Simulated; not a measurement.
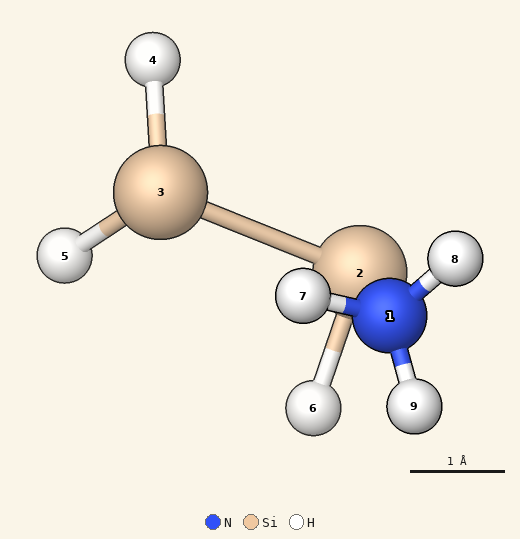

Figure 1. The input geometry (ball-and-stick view, seen at a tilt; atoms are numbered from 1 in the order of the input). Bond lengths as drawn: H–N 1.01 to 1.03 Å, H–Si 1.52 to 1.54 Å and Si–Si 2.38 Å.

## Single-point calculation, with input and output: Si2NH6 (charge −1)

The run: single-point calculation of Si2NH6, charge −1. Method and program: RKS PBE0-D4/def2-TZVPPD.

The geometry comes from this level: PBE0-D4/def2-TZVPD.

Input file
```yaml
crystal:
  periodic: [false, false, false]
  atoms:
    - {symbol: N, position_ang: [0.347182, -0.925646, 0.978707]}
    - {symbol: Si, position_ang: [-0.688197, 0.846591, 0.709397]}
    - {symbol: Si, position_ang: [-0.451444, 0.504248, -1.631171]}
    - {symbol: H, position_ang: [-1.853082, 0.620331, -2.222642]}
    - {symbol: H, position_ang: [0.136436, 1.794807, -2.191878]}
    - {symbol: H, position_ang: [0.655894, 1.577485, 0.867531]}
    - {symbol: H, position_ang: [0.639731, -1.153154, 0.014174]}
    - {symbol: H, position_ang: [-0.263585, -1.654525, 1.326963]}
    - {symbol: H, position_ang: [1.145573, -0.830523, 1.598384]}
basis:
  gaussian: {orbitals: "def2-TZVPPD.json"}
total_charge: -1
hamiltonian: {xc: pbe0, dispersion: d4}
output: {orbitals: {seedname: orbitals}}
```

Launched with:
```bash
dft run in.yaml --threads 2 --pin off --events-out ev --progress --plain --max-ram 4352MiB
```

What the program printed
```
Functional definition: PBE0
  name "PBE0"
  cite "Adamo & Barone, J. Chem. Phys. 110, 6158 (1999) doi:10.1063/1.478522"
  cite "Perdew, Burke & Ernzerhof, Phys. Rev. Lett. 77, 3865 (1996) doi:10.1103/PhysRevLett.77.3865"
  parent pbe
  parameter a = 0.25
  parameter kappa = 0.804
  parameter beta = 0.06672455060314922
  exchange = (1 - a)*pbe_x(kappa = kappa, mu = beta*pi^2/3) + a*exact_x
  correlation = pbe_c(beta = beta)
1177 factors; their error is unknown
mean field evaluation 1: about -17332.6571 eV, gradient 2.5e1 eV
mean field evaluation 2: about -17332.1408 eV, gradient 2.7e1 eV
mean field evaluation 4: about -17334.8509 eV, gradient 1.9e0 eV
mean field evaluation 8: about -17334.8609 eV, gradient 3.7e-2 eV
mean field evaluation 16: about -17334.8965 eV, gradient 4.7e-5 eV
mean field -17334.89646090 eV, -637.0456949234 hartree, gradient 4.7e-5 eV, S^2 0.000000; 0 other end points of the search recorded, 0 dependent functions left out
reference -17334.89649964 eV, -637.0456963469 hartree; 21, 21 occupied and 214, 214 virtual orbitals, 1177 factors
Total energy: -17335.10375455 eV, -637.0533128243 hartree
```

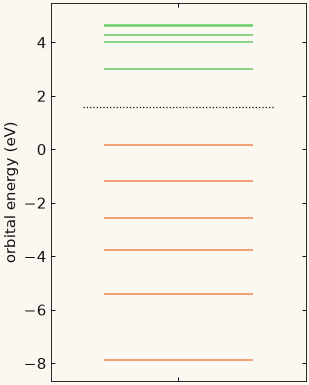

Figure 2. Orbital energies near the frontier; the dotted line parts filled from empty levels, and levels within 0.02 eV of each other stand side by side. Highest filled 0.17 eV, lowest empty 3.00 eV, 2.83 eV apart.

Results in brief

- outcome: converged
- total energy: −17335.1038 eV
- mean-field energy: −17334.8965 eV
- dispersion energy: −0.2073 eV
- SCF solution under orbital rotations: stable
- HOMO: 0.17 eV
- LUMO: 3.00 eV
- hardware: 2 threads of Arm Neoverse V2, 23 GiB of memory available, shared host
- wall time: 3.6 s (CPU time 7 s)
- peak memory: 0.49 GiB

Remarks

The highest filled orbital lies above zero: either the extra electron isn't bound at this level, or the self-interaction error of the functional lifts the level.
